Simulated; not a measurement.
## LaPtSi (charge −0.2): single-point calculation

- system: LaPtSi (I4₁md, 6 atoms in the cell, total charge −0.2)
- method: DFT PBE, scalar-relativistic, plane waves, PAW, no spin polarisation

The structure derives from a Materials Project entry.

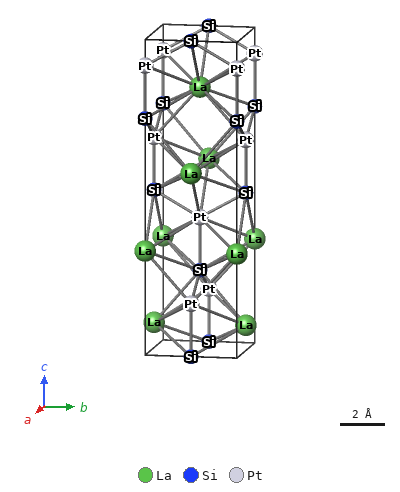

The structure (ball-and-stick view of the cell 2 times as large as that of the calculation, set on its symmetry axes, seen slightly off an axis). Near neighbours in the crystal (not all of them lie inside the picture): La has 6 Pt at 3.19 to 3.28 Å and 6 Si at 3.24 to 3.27 Å; Si has 6 La at 3.24 to 3.27 Å and 3 Pt at 2.45 Å; Pt has 6 La at 3.19 to 3.28 Å and 3 Si at 2.45 Å.

Input file:
```yaml
crystal:
  lattice:
    - [0.0, -4.26972498, 0.0]
    - [4.26972498, 0.0, 0.0]
    - [-2.13486249, 2.13486249, 7.30563825]
  atoms:
    - { symbol: La, position: [0.32996413, 0.32996413, 0.65992826] }
    - { symbol: La, position: [0.07996413, 0.57996413, 0.15992826] }
    - { symbol: Si, position: [0.74962576, 0.74962576, 0.49925152] }
    - { symbol: Si, position: [0.49962576, 0.99962576, 0.99925152] }
    - { symbol: Pt, position: [0.91740911, 0.91740911, 0.83481822] }
    - { symbol: Pt, position: [0.66740911, 0.16740911, 0.33481822] }
total_charge: -0.2
basis:
  ecutwfc: 420
  fft_grid_basis: typed
kpoints:
  mp_grid: { grid: [8, 8, 8] }
hamiltonian:
  xc: pbe
  pseudopotentials: { kind: paw }
scf:
  occupations: { method: gaussian, width: 0.05 }
output:
  forces: true
  stress: true
  eigenvalues: true
  bader: true
  write_density: true
  volumetric_format: npy
```

Launch command:
```bash
dft run input.yaml --threads 2 --pin off --max-ram 4096MiB --backend cpu --events-out ev --progress --plain --runs-dir out
```

Output:
```
Engine: dft, aarch64-unknown-linux-gnu
Pseudopotentials: kind: paw
Pseudopotential: La, paw, valence charge 11, recommended cutoff 420 eV (normal), La.paw
Pseudopotential: Si, paw, valence charge 4, recommended cutoff 420 eV (normal), Si.paw
Pseudopotential: Pt, paw, valence charge 18, recommended cutoff 420 eV (normal), Pt.paw
Functional definition: PBE
  parameter kappa = 0.804
  parameter beta = 0.06672455060314922
  exchange = pbe_x(kappa = kappa, mu = beta*pi^2/3)
  correlation = pbe_c(beta = beta)
Crystal: 6 atoms, lattice volume = 133.186 Å³
Basis set: ecut = 420 eV, 2585 PW (Γ), exchange–correlation on 60×60×108 points (8 copies of the dense FFT grid, shifted against one another)
Bands: 40, of which v1, the nominal top of the filled ones, is band 33 counted from 1 (32 counted from 0)
Symmetry: 8 space group operations
Space group: I41md (ITA 109), of the structure as read, at distance tolerance 5.1e-5 Å
k-points: 59 of 512 (time reversal used)
Non-local potential: La, projectors of the file, l = 0: 3, l = 1: 2, l = 2: 2, l = 3: 3
Non-local potential: Si, projectors of the file, l = 0: 2, l = 1: 2, l = 2: 2
Non-local potential: Pt, projectors of the file, l = 0: 3, l = 1: 2, l = 2: 2, l = 3: 1
PAW form: soft (Blöchl's): semilocal exchange-correlation on the pseudo side does not see the compensation charge
PAW one-centre angular grid: La, 590 points (default); XC on 64 Gauss nodes
PAW one-centre angular grid: Si, 110 points (default); XC on 64 Gauss nodes
PAW one-centre angular grid: Pt, 590 points (default); XC on 64 Gauss nodes
Initial density: superposition of atomic densities (neutral atoms scaled as one to the charged cell's electrons: chi_scale 0, normalization atom), corrected by the library's trained network
Initial wavefunctions: pseudopotential atomic-orbital guess
Functional: x = pbe(κ = 0.804, μ = 0.2195149727645171), c = pbe(β = 0.06672455060314922)
SCF iter   1: F=—  HF=-38822.114965 eV  |F-HF|=—  |Δ(HF+E_count)|=         —  Δρ=1.21e-2  dr2=3.49e-1  ethr=1.77e-3  ⟨swp⟩=6.7  Hψ=9864  notcnv=0
preconditioner: auto → Kerker (q_TF=auto, 2.428 Å⁻¹)  [metal: Δε(μ)=0.009 eV  Ē_g=8.368 eV  σ=0.050 eV  W_gap=0.10  n_scr=32 (ndim 8)  ℏωp=21.9 eV  f_vac=0.000  D(μ)=3.61/eV (n_scr^D=24)]
SCF iter   2: F=—  HF=-38822.050347 eV  |F-HF|=—  |Δ(HF+E_count)|=   6.46e-2  Δρ=2.54e-3  dr2=1.28e-2  ethr=5.27e-4  ⟨swp⟩=3.1  Hψ=4730  notcnv=0  defer=132
SCF iter   3: F=—  HF=-38822.050622 eV  |F-HF|=—  |Δ(HF+E_count)|=   2.76e-4  Δρ=1.56e-3  dr2=5.31e-3  ethr=1.93e-5  ⟨swp⟩=2.8  Hψ=4448  notcnv=0  defer=132
SCF iter   4: F=—  HF=-38822.050318 eV  |F-HF|=—  |Δ(HF+E_count)|=   3.04e-4  Δρ=3.31e-4  dr2=3.52e-4  ethr=8.02e-6  ⟨swp⟩=2.6  Hψ=3656  notcnv=0  defer=132
SCF iter   5: F=—  HF=-38822.050267 eV  |F-HF|=—  |Δ(HF+E_count)|=   5.13e-5  Δρ=1.03e-4  dr2=1.66e-5  ethr=5.32e-7  ⟨swp⟩=2.1  Hψ=4101  notcnv=0  defer=132
SCF iter   6: F=—  HF=-38822.050276 eV  |F-HF|=—  |Δ(HF+E_count)|=   9.13e-6  Δρ=2.67e-5  dr2=1.18e-6  ethr=2.50e-8  ⟨swp⟩=2.6  Hψ=4209  notcnv=0  defer=132
SCF iter   7: F=—  HF=-38822.050276 eV  |F-HF|=—  |Δ(HF+E_count)|=   2.52e-8  Δρ=7.98e-6  dr2=1.30e-7  ethr=1.51e-10  ⟨swp⟩=15.8  Hψ=13337  notcnv=0
SCF iter   8: F=-38822.050276 eV  HF=-38822.050276 eV  |F-HF|=2.18e-11  |Δ(HF+E_count)|=   1.24e-8  Δρ=1.55e-6  dr2=4.70e-9  ethr=1.51e-10  ⟨swp⟩=4.0  Hψ=8445  notcnv=0
SCF 1 converged in 8 iterations: F = -38822.050276 eV  dr2 = 4.70e-9
  greatest PAW one-centre occupation: 1.000 electrons in one spin orbital (limit 2), on the Pt atom at site 5 (counted from 0), in its partial waves of l = 0
```

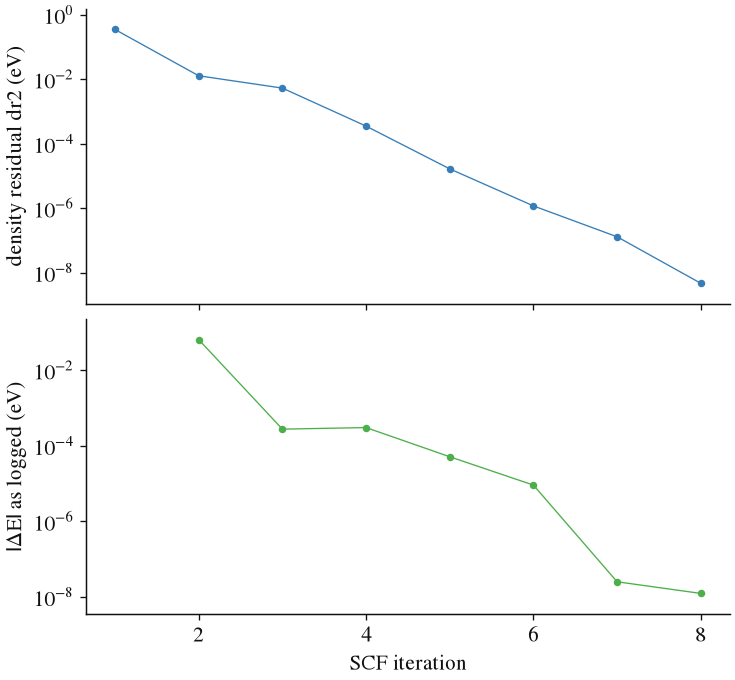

Convergence of the self-consistent field: density residual dr2 and size of the energy change against the SCF iteration. The residual falls at every step.

```
SCF converged after 8 iterations
Free energy (F): -38822.050276 eV
Harris-Foulkes:  -38822.050276 eV  (|F-HF|=2.18e-11)
Internal energy: -38822.046328 eV  (E = F + TS)
E sigma→0 (E₀):  -38822.048302 eV
Entropy (-TS):   -0.003949 eV (-0.658 meV/atom)
Fermi energy:    13.398067 eV
--- Per-component energies (eV) ---
  E_band       = -588.429134
  E_kinetic    = 1747.932535
  E_local      = -5634.921025  (includes V_loc(G=0)·N_el)
  E_nonlocal   = 639.998008
  E_hartree    = 2186.254242
  E_xc         = -918.308329
  E_vxc        = -1001.693596  (∫ρ·V_xc dr)
  E_paw        = -30767.472775  (= ΣΔE_a)
  E_vpaw       = -712.254670  (= ΣTr[D̂ρ^β])
  E_aug_tail   = 0.000407  (compensation charges beyond the density's cutoff)
  E_ewald      = -6075.529391
  E_smearing   = -0.003949  (= −TS)
  E_closure    = -0.000000  (closes the sum)
  E_deformation_potential = -4.150924  (in the stress; not in F)
  Σ components = -38822.050276   (vs F -38822.050276, Δ=0.00e0)
--- Forces (eV/Å), atoms counted from 1 ---
  atom   1  La     0.00000000     0.00000000    -0.00913049
  atom   2  La    -0.00000000     0.00000000    -0.00913049
  atom   3  Si    -0.00000000    -0.00000000    -0.02905092
  atom   4  Si     0.00000000     0.00000000    -0.02905092
  atom   5  Pt     0.00000000     0.00000000     0.03818030
  atom   6  Pt    -0.00000000     0.00000000     0.03818030
  max |Σ_I F_I| component: 2.22e-6 eV/Å
--- Stress (GPa, compression-positive) ---
       -0.411326       0.000000       0.000000
        0.000000      -0.411326       0.000000
        0.000000      -0.000000       0.063484
  P = ⅓ Tr σ = -0.2531 GPa (-2.531 kbar)
--- Band table (eV; the first three rows and the last of 59) ---
  k-point 0: bands = ["-85.1276", "-85.1276", "-39.4079", "-39.4060", "-39.4019", "-39.4019", "-39.2513", "-39.2513", "-19.0032", "-18.9672", "-3.0964", "-2.6804", "-2.6804", "-2.6284", "-2.6284", "-2.6060", "3.9661", "5.6154", "8.1971", "8.4398", "9.0476", "9.0476", "9.4997", "9.6224", "9.9094", "9.9579", "9.9579", "10.1701", "10.5401", "12.9643", "12.9643", "13.6156", "13.7479", "13.7479", "13.9822", "14.1200", "15.4873", "15.4873", "15.5687", "15.6352"]
  k-point 1: bands = ["-85.1276", "-85.1276", "-39.4078", "-39.4060", "-39.4019", "-39.4019", "-39.2513", "-39.2513", "-19.0019", "-18.9686", "-3.0795", "-2.6832", "-2.6832", "-2.6268", "-2.6255", "-2.6255", "4.0190", "5.5312", "8.2269", "8.4217", "9.0322", "9.0322", "9.5233", "9.6208", "9.9186", "9.9781", "9.9781", "10.1594", "10.6123", "12.9746", "12.9746", "13.4409", "13.7302", "13.7302", "13.9740", "14.1395", "15.4981", "15.4981", "15.5680", "15.6417"]
  k-point 2: bands = ["-85.1276", "-85.1276", "-39.4076", "-39.4062", "-39.4019", "-39.4019", "-39.2513", "-39.2513", "-18.9980", "-18.9725", "-3.0306", "-2.6889", "-2.6889", "-2.6848", "-2.6196", "-2.6196", "4.1716", "5.3097", "8.2817", "8.3822", "8.9972", "8.9972", "9.5763", "9.6262", "9.9453", "10.0251", "10.0251", "10.1295", "10.8348", "12.9588", "12.9863", "12.9863", "13.7113", "13.7113", "14.0142", "14.1769", "15.5128", "15.5128", "15.5837", "15.6551"]
  k-point 58: bands = ["-85.1276", "-85.1276", "-39.4067", "-39.4067", "-39.4030", "-39.4030", "-39.2520", "-39.2520", "-18.9551", "-18.9551", "-2.9592", "-2.9592", "-2.9082", "-2.9082", "-2.7152", "-2.7152", "5.3411", "5.3411", "8.6284", "8.6284", "9.3796", "9.3796", "9.7255", "9.7255", "10.1390", "10.1390", "10.6459", "10.6459", "10.6873", "10.6873", "12.0905", "12.0905", "12.7573", "12.7573", "13.6249", "13.6249", "15.5967", "15.5967", "15.6377", "15.6377"]
--- Bader charges: 6 sites ---
  site symbol  charge [e]  shift [e]
     0     La      1.5146     0.0000
     1     La      1.5146     0.0000
     2     Si     -0.0099     0.0034
     3     Si     -0.0100     0.0034
     4     Pt     -1.6047     0.0034
     5     Pt     -1.6047     0.0034
  estimated error of the sums over rays = 9.3e-4 e
```

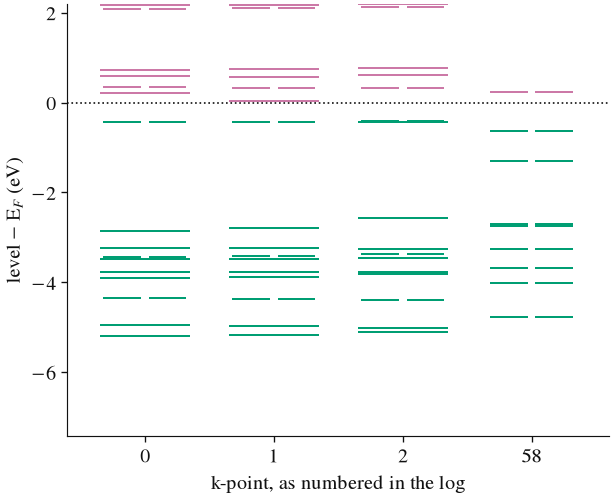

Kohn–Sham levels near the Fermi level (dotted) at the few k-points that the log prints; levels within 0.02 eV of each other stand side by side. The system is metallic on the full mesh.

Key numbers:

```csv
quantity,value
outcome,converged
space group (tolerance 0.01 Å),I4₁md (109)
electrons treated,66.200
free energy,−38822.0503 eV
Fermi energy,13.398 eV
gap on the k-point mesh,none (metallic)
pressure,−0.25 GPa
largest force (length of the vector),0.038 eV/Å
hardware,"2 threads of Arm Neoverse N1, 98 GiB of memory available, shared host"
wall time,80 s (CPU time 2.6 min)
peak memory,0.52 GiB
```

Remarks:

Spin–orbit coupling is left out, which matters for Pt.
